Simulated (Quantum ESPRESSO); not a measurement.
# RbCl: electron bands

RbCl in the cubic space group Fm3̄m; a = 6.579 Å. The bands below were calculated in Quantum ESPRESSO with the PBE functional and spin–orbit coupling (a plane-wave cutoff of 680 eV). Dots are the computed points. Zero is the top of the valence band.

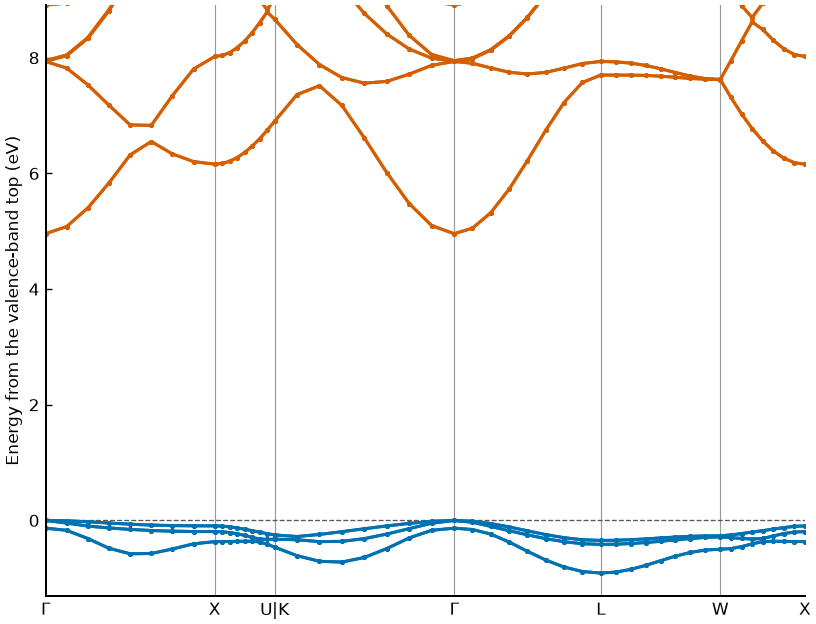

Both band edges lie at Γ on this path. The smallest gap on the path, 4.96 eV, is a vertical one to within 0.01 eV. The uppermost set of filled bands, three in number, spans 0.9 eV on these lines. PBE as a rule gives too small a gap, so the measured one is probably larger.

Measured cost of this study's runs, whether or not they are used above (Quantum ESPRESSO's pw.x, PBE, spin-orbit, RbCl, 2 atoms, cutoff 50 Ry), all on 4 MPI ranks of Arm Neoverse V1, shared host:

| run | k-mesh | wall time |
| --- | --- | --- |
| SCF | 6×6×6 | 13 s |
| bands at fixed density | – | 17 s |

Each time is that of one step. Some steps read the files of earlier runs, which need not all be listed here.

[This study's Quantum ESPRESSO runs used version 7.5.]
